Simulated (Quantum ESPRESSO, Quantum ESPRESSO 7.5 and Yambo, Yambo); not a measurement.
**MoSe2 (P6_3/mmc): G0W0 with Yambo, start to end**

Wanted: ground state, empty states, screening and self-energy for MoSe2 (P6_3/mmc).

Calculated with Quantum ESPRESSO 7.5 and Yambo 5.3.0; PBE and many-body steps on it, plane waves.

The database entry behind the starting cell has ideal inner coordinates that were not refined, so it need not match the best structure at ambient conditions.

## Step 1: Set-up

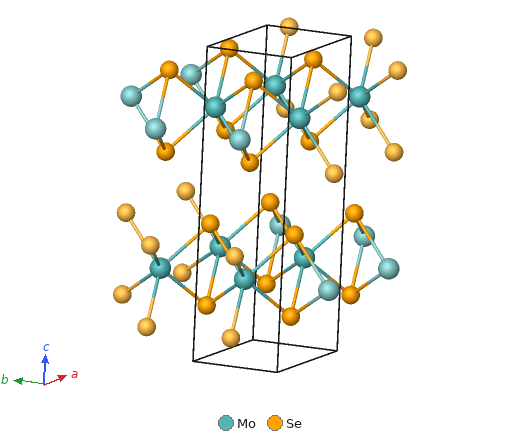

The cell as given, from a free direction (molybdenum teal, selenium orange). 2×2×1 cells are drawn. Some periodic images of atoms are drawn too.

Geometry: measured (diffraction); atoms relaxed with PBE. The runs that relaxed it are not among those shown.

## Step 2: Ground state

This step: Quantum ESPRESSO 7.5; DFT, PBE, plane waves, norm-conserving pseudopotentials.

The ground-state density comes first.

Contents of pw.in:

```
&control
  calculation = 'scf'
  prefix = 'x'
  outdir = 'o'
  pseudo_dir = 'pseudo'
/
&system
  ibrav = 0
  nat = 6
  ntyp = 2
  ecutwfc = 104.0
  nbnd = 69
  force_symmorphic = .true.
/
&electrons
  conv_thr = 1e-10
  electron_maxstep = 80
  mixing_beta = 0.5
/
ATOMIC_SPECIES
  Mo 95.95 Mo.upf
  Se 78.971 Se.upf
CELL_PARAMETERS angstrom
  3.2880000000 0.0000000000 0.0000000000
  -1.6440000000 2.8474915276 0.0000000000
  0.0000000000 0.0000000000 12.9000000000
ATOMIC_POSITIONS crystal
  Mo 0.3333333333 0.6666666667 0.2500000000
  Mo 0.6666666667 0.3333333333 0.7500000000
  Se 0.3333333333 0.6666666667 0.6202353616
  Se 0.6666666667 0.3333333333 0.1202353616
  Se 0.3333333333 0.6666666667 0.8797646383
  Se 0.6666666667 0.3333333333 0.3797646384
K_POINTS automatic
  6 6 2 0 0 0
```

Command:

```console
OMP_NUM_THREADS=1 mpirun -n 8 pw.x -nk 8 -in pw.in > pw.out
```

Log:

```text
Program PWSCF v.7.5 starts

     This program is part of the open-source Quantum ESPRESSO suite
     for quantum simulation of materials; please cite
         "P. Giannozzi et al., J. Phys.:Condens. Matter 21 395502 (2009);
         "P. Giannozzi et al., J. Phys.:Condens. Matter 29 465901 (2017);
         "P. Giannozzi et al., J. Chem. Phys. 152 154105 (2020);
     in publications or presentations arising from this work. More details at
     Message from routine setup:
     using ibrav=0 with symmetry is DISCOURAGED, use correct ibrav instead

     G-vector sticks info

     bravais-lattice index     =            0
     lattice parameter (alat)  =       6.2134  a.u.
     unit-cell volume          =     815.0431 (a.u.)^3
     number of atoms/cell      =            6
     number of atomic types    =            2
     number of electrons       =       124.00
     number of Kohn-Sham states=           69
     kinetic-energy cutoff     =     104.0000  Ry
     charge density cutoff     =     416.0000  Ry
     scf convergence threshold =      1.0E-10
     mixing beta               =       0.5000
     number of iterations used =            8  plain     mixing
     Exchange-correlation= PBE
                           (   1   4   3   4   0   0   0)

     celldm(1)=   6.213419  celldm(2)=   0.000000  celldm(3)=   0.000000
     celldm(4)=   0.000000  celldm(5)=   0.000000  celldm(6)=   0.000000

     crystal axes: (cart. coord. in units of alat)
               a(1) = (   1.000000   0.000000   0.000000 )
               a(2) = (  -0.500000   0.866025   0.000000 )
               a(3) = (   0.000000   0.000000   3.923358 )

     reciprocal axes: (cart. coord. in units 2 pi/alat)
               b(1) = (  1.000000  0.577350 -0.000000 )
               b(2) = (  0.000000  1.154701  0.000000 )
               b(3) = (  0.000000 -0.000000  0.254884 )
     Pseudo is Norm-conserving + core correction, Zval = 14.0
     Generated using ONCVPSP code by D. R. Hamann
     Using radial grid of 1640 points,  6 beta functions with:
     Pseudo is Norm-conserving + core correction, Zval = 24.0
     Generated using ONCVPSP code by D. R. Hamann
     Using radial grid of 1214 points,  6 beta functions with:
     Mo               14.00    95.95000     Mo( 1.00)
     Se               24.00    78.97100     Se( 1.00)

     12 Sym. Ops., with inversion, found

   Cartesian axes

     site n.     atom                  positions (alat units)
         1        Mo     tau(   1) = (  -0.0000000   0.5773503   0.9808394  )
         2        Mo     tau(   2) = (   0.5000000   0.2886751   2.9425182  )
         3        Se     tau(   3) = (  -0.0000000   0.5773503   2.4334052  )
         4        Se     tau(   4) = (   0.5000000   0.2886751   0.4717263  )
         5        Se     tau(   5) = (  -0.0000000   0.5773503   3.4516313  )
         6        Se     tau(   6) = (   0.5000000   0.2886751   1.4899525  )

     number of k points=    14
                       cart. coord. in units 2pi/alat
        k(    1) = (   0.0000000   0.0000000   0.0000000), wk =   0.0277778
        k(    2) = (   0.0000000   0.0000000  -0.1274419), wk =   0.0277778
        k(    3) = (   0.0000000   0.1924501   0.0000000), wk =   0.1666667
        k(    4) = (   0.0000000   0.1924501  -0.1274419), wk =   0.1666667
        k(    5) = (   0.0000000   0.3849002   0.0000000), wk =   0.1666667
        k(    6) = (   0.0000000   0.3849002  -0.1274419), wk =   0.1666667
        k(    7) = (   0.0000000  -0.5773503   0.0000000), wk =   0.0833333
        k(    8) = (   0.0000000  -0.5773503  -0.1274419), wk =   0.0833333
        k(    9) = (   0.1666667   0.2886751   0.0000000), wk =   0.1666667
        k(   10) = (   0.1666667   0.2886751  -0.1274419), wk =   0.1666667
        k(   11) = (   0.1666667   0.4811252   0.0000000), wk =   0.3333333
        k(   12) = (   0.1666667   0.4811252  -0.1274419), wk =   0.3333333
        k(   13) = (   0.3333333   0.5773503   0.0000000), wk =   0.0555556
        k(   14) = (   0.3333333   0.5773503  -0.1274419), wk =   0.0555556

     Dense  grid:   116841 G-vectors     FFT dimensions: (  45,  45, 160)

     Initial potential from superposition of free atoms

     starting charge     123.9968, renormalised to     124.0000
     Starting wfcs are   72 randomized atomic wfcs

     per-process dynamical memory:   125.0 Mb

     Self-consistent Calculation

     iteration #  1     ecut=   104.00 Ry     beta= 0.50

     Threshold (ethr) on eigenvalues was too large:
     Diagonalizing with lowered threshold

     total energy              =   -2987.27710821 Ry
     estimated scf accuracy    <       0.59183391 Ry

     iteration #  2     ecut=   104.00 Ry     beta= 0.50

     total energy              =   -2987.13496627 Ry
     estimated scf accuracy    <       2.50211906 Ry

     iteration #  3     ecut=   104.00 Ry     beta= 0.50

     total energy              =   -2987.49939919 Ry
     estimated scf accuracy    <       0.08914457 Ry

     iteration #  4     ecut=   104.00 Ry     beta= 0.50

     total energy              =   -2987.50504296 Ry
     estimated scf accuracy    <       0.00580493 Ry

     iteration #  5     ecut=   104.00 Ry     beta= 0.50

     total energy              =   -2987.50607724 Ry
     estimated scf accuracy    <       0.00196079 Ry

     iteration #  6     ecut=   104.00 Ry     beta= 0.50

     total energy              =   -2987.50621701 Ry
     estimated scf accuracy    <       0.00053037 Ry

     iteration #  7     ecut=   104.00 Ry     beta= 0.50

     total energy              =   -2987.50627619 Ry
     estimated scf accuracy    <       0.00009515 Ry

     iteration #  8     ecut=   104.00 Ry     beta= 0.50

     total energy              =   -2987.50627921 Ry
     estimated scf accuracy    <       0.00001048 Ry

     iteration #  9     ecut=   104.00 Ry     beta= 0.50

     total energy              =   -2987.50628118 Ry
     estimated scf accuracy    <       0.00000087 Ry

     iteration # 10     ecut=   104.00 Ry     beta= 0.50

     total energy              =   -2987.50628124 Ry
     estimated scf accuracy    <       0.00000006 Ry

     iteration # 11     ecut=   104.00 Ry     beta= 0.50

     total energy              =   -2987.50628125 Ry
     estimated scf accuracy    <          2.2E-09 Ry

     iteration # 12     ecut=   104.00 Ry     beta= 0.50

     total energy              =   -2987.50628125 Ry
     estimated scf accuracy    <          1.4E-10 Ry

     iteration # 13     ecut=   104.00 Ry     beta= 0.50

     End of self-consistent calculation

          k = 0.0000 0.0000 0.0000 ( 14581 PWs)   bands (ev):

  -194.5484-194.5484-194.5484-194.5484-134.0470-134.0470-134.0470-134.0470
  -134.0470-134.0470-134.0470-134.0470-133.9988-133.9988-133.9988-133.9988
   -47.6119 -47.6119 -34.2403 -34.2403 -34.2403 -34.2403 -34.2400 -34.2400
   -34.2400 -34.2400 -34.1989 -34.1989 -34.1986 -34.1986 -34.1980 -34.1980
   -34.1977 -34.1977 -34.1836 -34.1832 -34.1815 -34.1812 -21.7761 -21.7760
   -21.5788 -21.5788 -21.5788 -21.5788  -1.2498  -0.9353  -0.3355   0.1298
     7.1142   8.2967  10.1564  11.0942  11.0942  11.1117  11.1117  12.0668
    12.0668  12.1182  12.1182  12.4608  12.8086  13.5667  16.0601  16.0601
    16.1352  16.1352  16.2130  16.2130  16.4276

          k = 0.0000 0.0000-0.1274 ( 14564 PWs)   bands (ev):

  -194.5484-194.5484-194.5484-194.5484-134.0470-134.0470-134.0470-134.0470
  -134.0470-134.0470-134.0470-134.0470-133.9988-133.9988-133.9988-133.9988
   -47.6119 -47.6119 -34.2403 -34.2403 -34.2403 -34.2403 -34.2400 -34.2400
   -34.2400 -34.2400 -34.1988 -34.1988 -34.1988 -34.1988 -34.1978 -34.1978
   -34.1978 -34.1978 -34.1834 -34.1834 -34.1814 -34.1814 -21.7760 -21.7760
   -21.5788 -21.5788 -21.5788 -21.5788  -1.1259  -1.1259  -0.0716  -0.0716
[...]
16.0776  16.0776  16.3400  16.3400  16.3400

          k = 0.0000 0.1925 0.0000 ( 14561 PWs)   bands (ev):

  -194.5484-194.5484-194.5484-194.5484-134.0470-134.0470-134.0470-134.0470
  -134.0470-134.0470-134.0470-134.0470-133.9988-133.9988-133.9988-133.9988
[...]
-34.2389 -34.2389 -34.1991 -34.1990 -34.1987 -34.1987 -34.1986 -34.1983
   -34.1981 -34.1978 -34.1830 -34.1828 -34.1810 -34.1807 -21.7614 -21.7614
   -21.6462 -21.6462 -21.5942 -21.5942  -0.8726  -0.5693  -0.1053   0.3145
     7.5595   8.7186   9.7605  10.1887  10.2720  10.9071  11.4460  11.4915
    11.5186  11.5915  11.9338  12.4914  12.7761  12.9329  15.1492  15.5006
    15.6918  15.7108  15.8927  15.9710  16.4510

          k = 0.0000 0.1925-0.1274 ( 14566 PWs)   bands (ev):

     [... further k-points ...]

     highest occupied, lowest unoccupied level (ev):    13.5667   14.4100

!    total energy              =   -2987.50628125 Ry
     estimated scf accuracy    <          2.3E-12 Ry

     The total energy is the sum of the following terms:
     one-electron contribution =   -2433.06005365 Ry
     hartree contribution      =    1141.59385716 Ry
     xc contribution           =    -272.18382480 Ry
     ewald contribution        =   -1423.85625995 Ry

     convergence has been achieved in  13 iterations

     XML data file, charge density, pseudopotentials, collected wavefunctions

=------------------------------------------------------------------------------=
   JOB DONE.
=------------------------------------------------------------------------------=
```

Elapsed: 61 s, on 8 MPI ranks of Arm Neoverse V2, shared host; peak memory 1.7 GiB; 7.8 min of CPU time.

This step gave:

- total energy: -40647.0937 eV
- gap: 0.8434 eV
- k of the valence top: 0, 0, 0
- k of the conduction bottom: 0.1667, 0.1667, 0
- least direct gap: 1.442 eV

The gap is indirect, with the least direct gap 0.60 eV higher.

## Step 3: Bands along the symmetry lines

Levels along a band path, at the cheap level, show where the edges lie and whether the meshes to come will hold them.

Contents of pw.in:

```
&control
  calculation = 'bands'
  prefix = 'x'
  outdir = 'o'
  pseudo_dir = 'pseudo'
/
&system
  ibrav = 0
  nat = 6
  ntyp = 2
  ecutwfc = 104.0
  nbnd = 68
  force_symmorphic = .true.
/
&electrons
  conv_thr = 1e-9
  electron_maxstep = 80
  diago_full_acc = .true.
  diago_thr_init = 5e-6
/
ATOMIC_SPECIES
  Mo 95.95 Mo.upf
  Se 78.971 Se.upf
CELL_PARAMETERS angstrom
  3.2880000000 0.0000000000 0.0000000000
  -1.6440000000 2.8474915276 0.0000000000
  0.0000000000 0.0000000000 12.9000000000
ATOMIC_POSITIONS crystal
  Mo 0.3333333333 0.6666666667 0.2500000000
  Mo 0.6666666667 0.3333333333 0.7500000000
  Se 0.3333333333 0.6666666667 0.6202353616
  Se 0.6666666667 0.3333333333 0.1202353616
  Se 0.3333333333 0.6666666667 0.8797646383
  Se 0.6666666667 0.3333333333 0.3797646384
K_POINTS crystal
  75
  0.00000000 0.00000000 0.00000000 1
  0.06250000 0.00000000 0.00000000 1
  0.12500000 0.00000000 0.00000000 1
  0.18750000 0.00000000 0.00000000 1
  0.25000000 0.00000000 0.00000000 1
  0.31250000 0.00000000 0.00000000 1
  0.37500000 0.00000000 0.00000000 1
  0.43750000 0.00000000 0.00000000 1
  0.50000000 0.00000000 0.00000000 1
  0.47916667 0.04166667 0.00000000 1
  0.45833333 0.08333333 0.00000000 1
  0.43750000 0.12500000 0.00000000 1
  0.41666666 0.16666666 0.00000000 1
  0.39583333 0.20833333 0.00000000 1
  0.37500000 0.25000000 0.00000000 1
  0.35416666 0.29166666 0.00000000 1
  0.33333333 0.33333333 0.00000000 1
  0.29166666 0.29166666 0.00000000 1
  0.25000000 0.25000000 0.00000000 1
  0.20833333 0.20833333 0.00000000 1
  0.16666666 0.16666666 0.00000000 1
  0.12500000 0.12500000 0.00000000 1
  0.08333333 0.08333333 0.00000000 1
  0.04166667 0.04166667 0.00000000 1
  0.00000000 0.00000000 0.00000000 1
  0.00000000 0.00000000 0.06250000 1
  0.00000000 0.00000000 0.12500000 1
  0.00000000 0.00000000 0.18750000 1
  0.00000000 0.00000000 0.25000000 1
  0.00000000 0.00000000 0.31250000 1
  0.00000000 0.00000000 0.37500000 1
  0.00000000 0.00000000 0.43750000 1
  0.00000000 0.00000000 0.50000000 1
  0.06250000 0.00000000 0.50000000 1
  0.12500000 0.00000000 0.50000000 1
  0.18750000 0.00000000 0.50000000 1
  0.25000000 0.00000000 0.50000000 1
  0.31250000 0.00000000 0.50000000 1
  0.37500000 0.00000000 0.50000000 1
  0.43750000 0.00000000 0.50000000 1
  0.50000000 0.00000000 0.50000000 1
  0.47916667 0.04166667 0.50000000 1
  0.45833333 0.08333333 0.50000000 1
  0.43750000 0.12500000 0.50000000 1
  0.41666666 0.16666666 0.50000000 1
  0.39583333 0.20833333 0.50000000 1
  0.37500000 0.25000000 0.50000000 1
  0.35416666 0.29166666 0.50000000 1
  0.33333333 0.33333333 0.50000000 1
  0.29166666 0.29166666 0.50000000 1
  0.25000000 0.25000000 0.50000000 1
  0.20833333 0.20833333 0.50000000 1
  0.16666666 0.16666666 0.50000000 1
  0.12500000 0.12500000 0.50000000 1
  0.08333333 0.08333333 0.50000000 1
  0.04166667 0.04166667 0.50000000 1
  0.00000000 0.00000000 0.50000000 1
  0.50000000 0.00000000 0.50000000 1
  0.50000000 0.00000000 0.43750000 1
  0.50000000 0.00000000 0.37500000 1
  0.50000000 0.00000000 0.31250000 1
  0.50000000 0.00000000 0.25000000 1
  0.50000000 0.00000000 0.18750000 1
  0.50000000 0.00000000 0.12500000 1
  0.50000000 0.00000000 0.06250000 1
  0.50000000 -0.00000000 0.00000000 1
  0.33333333 0.33333333 0.50000000 1
  0.33333333 0.33333333 0.43750000 1
  0.33333333 0.33333333 0.37500000 1
  0.33333333 0.33333333 0.31250000 1
  0.33333333 0.33333333 0.25000000 1
  0.33333333 0.33333333 0.18750000 1
  0.33333333 0.33333333 0.12500000 1
  0.33333333 0.33333333 0.06250000 1
  0.33333333 0.33333333 0.00000000 1
```

Log:

```text
[banner, memory and clock lines left out]
Program PWSCF v.7.5 starts

     Atomic positions and unit cell read from directory:
     o/x.save/

     Message from routine setup:
     using ibrav=0 with symmetry is DISCOURAGED, use correct ibrav instead

     G-vector sticks info

     bravais-lattice index     =            0
     lattice parameter (alat)  =       6.2134  a.u.
     unit-cell volume          =     815.0431 (a.u.)^3
     number of atoms/cell      =            6
     number of atomic types    =            2
     number of electrons       =       124.00
     number of Kohn-Sham states=           68
     kinetic-energy cutoff     =     104.0000  Ry
     charge density cutoff     =     416.0000  Ry
     Exchange-correlation= PBE
                           (   1   4   3   4   0   0   0)

     celldm(1)=   6.213419  celldm(2)=   0.000000  celldm(3)=   0.000000
     celldm(4)=   0.000000  celldm(5)=   0.000000  celldm(6)=   0.000000

     crystal axes: (cart. coord. in units of alat)
               a(1) = (   1.000000   0.000000   0.000000 )
               a(2) = (  -0.500000   0.866025   0.000000 )
               a(3) = (   0.000000   0.000000   3.923358 )

     reciprocal axes: (cart. coord. in units 2 pi/alat)
               b(1) = (  1.000000  0.577350 -0.000000 )
               b(2) = (  0.000000  1.154701  0.000000 )
               b(3) = (  0.000000 -0.000000  0.254884 )
     Pseudo is Norm-conserving + core correction, Zval = 14.0
     Generated using ONCVPSP code by D. R. Hamann
     Using radial grid of 1640 points,  6 beta functions with:
     Pseudo is Norm-conserving + core correction, Zval = 24.0
     Generated using ONCVPSP code by D. R. Hamann
     Using radial grid of 1214 points,  6 beta functions with:
     Mo               14.00    95.95000     Mo( 1.00)
     Se               24.00    78.97100     Se( 1.00)

     12 Sym. Ops., with inversion, found

   Cartesian axes

     site n.     atom                  positions (alat units)
         1        Mo     tau(   1) = (  -0.0000000   0.5773503   0.9808394  )
         2        Mo     tau(   2) = (   0.5000000   0.2886751   2.9425182  )
         3        Se     tau(   3) = (  -0.0000000   0.5773503   2.4334052  )
         4        Se     tau(   4) = (   0.5000000   0.2886751   0.4717263  )
         5        Se     tau(   5) = (  -0.0000000   0.5773503   3.4516313  )
         6        Se     tau(   6) = (   0.5000000   0.2886751   1.4899525  )

     number of k points=    75
                       cart. coord. in units 2pi/alat
        k(    1) = (   0.0000000   0.0000000   0.0000000), wk =   0.0266667
        k(    2) = (   0.0625000   0.0360844   0.0000000), wk =   0.0266667
        k(    3) = (   0.1250000   0.0721688   0.0000000), wk =   0.0266667
[...]
[... 63 further rows ...]
        k(   74) = (   0.3333333   0.5773503   0.0159302), wk =   0.0266667
        k(   75) = (   0.3333333   0.5773503   0.0000000), wk =   0.0266667

     Dense  grid:   116841 G-vectors     FFT dimensions: (  45,  45, 160)

     The potential is recalculated from file :
     o/x.save/charge-density

     Starting wfcs are   72 randomized atomic wfcs

     Band Structure Calculation

     End of band structure calculation

          k = 0.0000 0.0000 0.0000 ( 14581 PWs)   bands (ev):

  -194.5484-194.5484-194.5484-194.5484-134.0470-134.0470-134.0470-134.0470
  -134.0470-134.0470-134.0470-134.0470-133.9988-133.9988-133.9988-133.9988
   -47.6119 -47.6119 -34.2403 -34.2403 -34.2403 -34.2403 -34.2400 -34.2400
   -34.2400 -34.2400 -34.1989 -34.1989 -34.1986 -34.1986 -34.1980 -34.1980
   -34.1977 -34.1977 -34.1836 -34.1832 -34.1815 -34.1812 -21.7761 -21.7760
[...]
16.1353  16.1358  16.2130  16.2135

          k = 0.0625 0.0361 0.0000 ( 14579 PWs)   bands (ev):

  -194.5484-194.5484-194.5484-194.5484-134.0470-134.0470-134.0470-134.0470
[...]
16.0636  16.1188  16.1308  16.1474

          k = 0.1250 0.0722 0.0000 ( 14567 PWs)   bands (ev):

[...]
15.8074  15.8443  15.8830  16.1499

[...]
k = 0.3333 0.5774 0.0159 ( 14649 PWs)   bands (ev):

[...]
15.1981  16.2417  16.2417  16.2527

          k = 0.3333 0.5774 0.0000 ( 14634 PWs)   bands (ev):

  -194.5484-194.5484-194.5484-194.5484-134.0470-134.0470-134.0470-134.0470
  -134.0470-134.0470-134.0470-134.0470-133.9988-133.9988-133.9988-133.9988
[...]
8.0004   8.2189   8.5316   8.5316   9.0063   9.3325   9.8213   9.8213
     9.9591   9.9591  11.1944  11.1944  13.0977  13.3089  14.7506  14.7506
    15.1889  16.2397  16.2398  16.2660

     XML data file, pseudopotentials, collected wavefunctions
```

Wall time 52 s (8 MPI ranks); peak memory 1.5 GiB.

This step gave:

* gap: 0.8434 eV
* k of the valence top: 0, 0, 0
* k of the conduction bottom: 0.1667, 0.1667, 0
* least direct gap: 1.442 eV

The gap is 0.843 eV, as in the run before at this level.

The electronic bands at the labelled points (eV, zero at the top of the highest filled band):

```csv
point,band 59,band 60,band 61,band 62,band 63,band 64,band 65,band 66
Γ,-1.45,-1.11,-0.76,0.00,2.49,2.49,2.57,2.57
M,-1.17,-1.13,-1.07,-0.86,1.58,1.62,1.83,2.17
K,-2.37,-2.37,-0.47,-0.26,1.18,1.18,1.62,2.67
Γ,-1.45,-1.11,-0.76,0.00,2.49,2.49,2.57,2.57
A,-1.47,-1.47,-0.17,-0.17,2.51,2.51,2.51,2.51
L,-1.11,-1.11,-1.00,-1.00,1.60,1.60,2.01,2.01
H,-2.57,-2.57,-0.38,-0.38,1.19,1.19,2.11,2.11
A,-1.47,-1.47,-0.17,-0.17,2.51,2.51,2.51,2.51
jump to L,-1.11,-1.11,-1.00,-1.00,1.60,1.60,2.01,2.01
M,-1.17,-1.13,-1.07,-0.86,1.58,1.62,1.83,2.17
jump to H,-2.57,-2.57,-0.38,-0.38,1.19,1.19,2.11,2.11
K,-2.37,-2.37,-0.47,-0.26,1.18,1.18,1.62,2.67
```

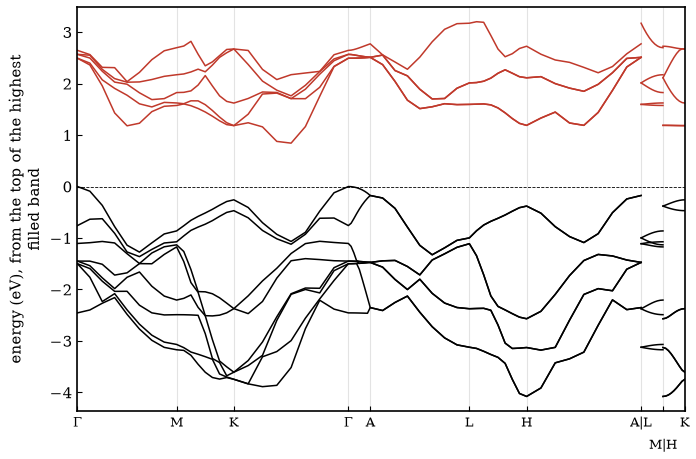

Electronic bands along the path; lines of filled and empty bands in two colours.

[end of part 1 of 3]

[Paths, hosts, dates, memory and timing lines, banners, echoed tables and standing remarks are left out of the program output.]

[Logs are printed without paths, hosts, clocks, repeated set-up lines and the standing remarks that a program may print on its own settings, such as how far it seeks lower states.]

[Runs of the session that timed out or met a known fault of the program may be left out.]

[Hosts, paths, dates, database ids (printed as entryN), source tags and the programs' standing remarks are cut or masked in the printed files.]
